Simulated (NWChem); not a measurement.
# HF (hydrogen fluoride) at M06-L/cc-pVTZ

What is the vertical singlet–triplet gap of HF (hydrogen fluoride) at M06-L/cc-pVTZ? 

Program for the calculation: NWChem 7.3.0.

1 further run of the same task is left out (set aside as unsound or not needed).

**The experiment to reproduce.**

From NIST CCCBDB, for the gas: dipole moment 1.82 D.

How close the calculation comes is told below.

### 1 The structure to begin with

The species is HF (2 atoms), meant as a singlet with charge 0. SMILES: `F`. The coordinates come from a PBE0-D4/def2-TZVP relaxation.

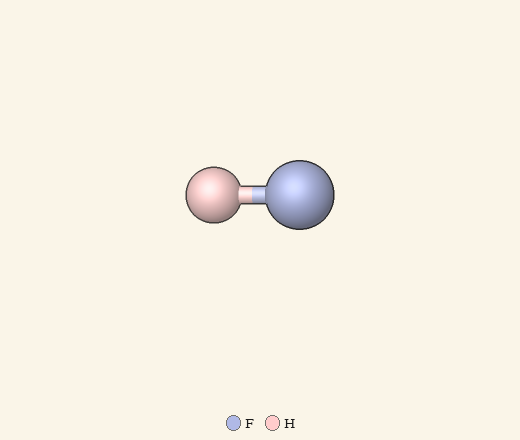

The structure, seen from a chosen angle (fluorine light blue, hydrogen pink).

### 2 Energy and gradient at M06-L/cc-pVTZ

fh.nw reads:

```
start fh
memory total 2200 mb
geometry units angstrom noautosym nocenter noautoz
 F    -0.390000    0.144600   -0.196400
 H     0.390000   -0.144600    0.196400
end
basis spherical bse
 * library cc-pVTZ
end
dft
 xc m06-l
 grid xfine
 convergence energy 1e-08
 maxiter 100
 mulliken
 print medium
end
task dft gradient
```

Launch:

```
$ nwchem fh.nw > fh.out
```

Standard output:

```text
[...]
          Wavefunction type:  closed shell.
          No. of atoms     :     2
          No. of electrons :    10
[...]
          Charge           :     0
          Spin multiplicity:     1
[...]
          AO basis - number of functions:    44
[...]
              XC Information
              --------------
                        M06-L Method XC Functional
                         M06-L Exchange Functional  1.000
                       M06-L Correlation Potential  1.000
[...]
 d= 0,ls=0.0,diis     1   -100.4297456921 -1.06D+02  1.17D-02  3.02D-01     0.6
[...]
 d= 0,ls=0.0,diis     7   -100.4607325904 -3.34D-10  4.35D-08  7.80D-12     3.2
         Total DFT energy =     -100.460732590414
      One electron energy =     -150.579120493922
           Coulomb energy =       55.770285206116
    Exchange-Corr. energy =      -10.828849988639
 Nuclear repulsion energy =        5.176952686031
[...]
      Total Density - Mulliken Population Analysis
     ---------------------------------------------
    Atom       Charge   Shell Charges
 -----------   ------   -------------------------------------------------------
    1 F    9     9.32   1.95  0.27  1.07  0.63  1.56  2.39  1.44  0.00  0.01  0.00
    2 H    1     0.68   0.25  0.31  0.01  0.02  0.08  0.01
[...]
  wavefunction    = closed shell
                         DFT ENERGY GRADIENTS
    atom               coordinates                        gradient
                 x          y          z           x          y          z
   1 F      -0.736993   0.273254  -0.371142   -0.002185   0.000810  -0.001100
   2 H       0.736993  -0.273254   0.371142    0.002185  -0.000810   0.001100
[...]
```

Wall time 4.8 s (1 thread of Intel Xeon Platinum 8375C at 2.90GHz (Ice Lake), shared host); peak memory 0.11 GiB.

### 3 The triplet: a single-point energy at UM06-L/cc-pVTZ

fh.nw reads:

```
start fh
memory total 2200 mb

geometry units angstrom noautosym nocenter noautoz
 F    -0.390000    0.144600   -0.196400
 H     0.390000   -0.144600    0.196400
end

basis "ao basis" spherical bse
 * library cc-pVTZ
end

dft
 xc m06-l
 mult 3
 grid xfine
 convergence energy 1e-08
 maxiter 100
 mulliken
 noprint "final vectors analysis"
end

task dft energy
```

Launch:

```
$ nwchem fh.nw > fh.out
```

Standard output:

```text
[...]
          Wavefunction type:  spin polarized.
          No. of atoms     :     2
          No. of electrons :    10
[...]
          Charge           :     0
          Spin multiplicity:     3
[...]
          AO basis - number of functions:    44
[...]
              XC Information
              --------------
                        M06-L Method XC Functional
                         M06-L Exchange Functional  1.000
                       M06-L Correlation Potential  1.000
[...]
 d= 0,ls=0.0,diis     1   -100.0319008005 -1.05D+02  2.03D-02  2.04D-01     0.8
[...]
 d= 0,ls=0.0,diis    14   -100.0768127866 -2.64D-09  4.01D-07  3.78D-11     9.8
[...]
         Total DFT energy =     -100.076812786636
      One electron energy =     -148.073930216271
           Coulomb energy =       53.487336644014
    Exchange-Corr. energy =      -10.667171900409
 Nuclear repulsion energy =        5.176952686031
[...]
      Total Density - Mulliken Population Analysis
     ---------------------------------------------
    Atom       Charge   Shell Charges
 -----------   ------   -------------------------------------------------------
    1 F    9     8.50   1.95  0.30  1.13  0.47  1.51  2.22  0.91  0.00  0.00  0.00
    2 H    1     1.50   0.24  0.36  0.85  0.03  0.03  0.01
[...]
      <S2> =      2.0026 (Exact =     2.0000)
[...]
```

Run time: 11 s. Hardware: 1 thread of Intel Xeon Platinum 8375C at 2.90GHz (Ice Lake), shared host; peak memory 0.11 GiB.

### 4 Summary of results

Level: M06-L/cc-pVTZ.

| quantity | value |
| --- | --- |
| singlet: total energy | -100.46073 Eh |
| singlet: dipole moment | 1.79 D |
| singlet: HOMO energy | -9.66 eV |
| singlet: LUMO energy | 0.80 eV |
| singlet: HOMO–LUMO gap | 10.46 eV |
| singlet: largest force on an atom | 0.133 eV/Å |
| triplet: total energy | -100.07681 Eh |
| triplet: dipole moment | 2.33 D |
| triplet: ⟨S²⟩ | 2.003 |
| vertical energy of the triplet above the singlet | 10.447 eV |

In words: At this shape the triplet lies 10.45 eV (241 kcal/mol) above the singlet. At M06-L/cc-pVTZ: The measured dipole moment is 1.82 D (NIST CCCBDB); the computed value is 0.03 D (1.5 %) too low.
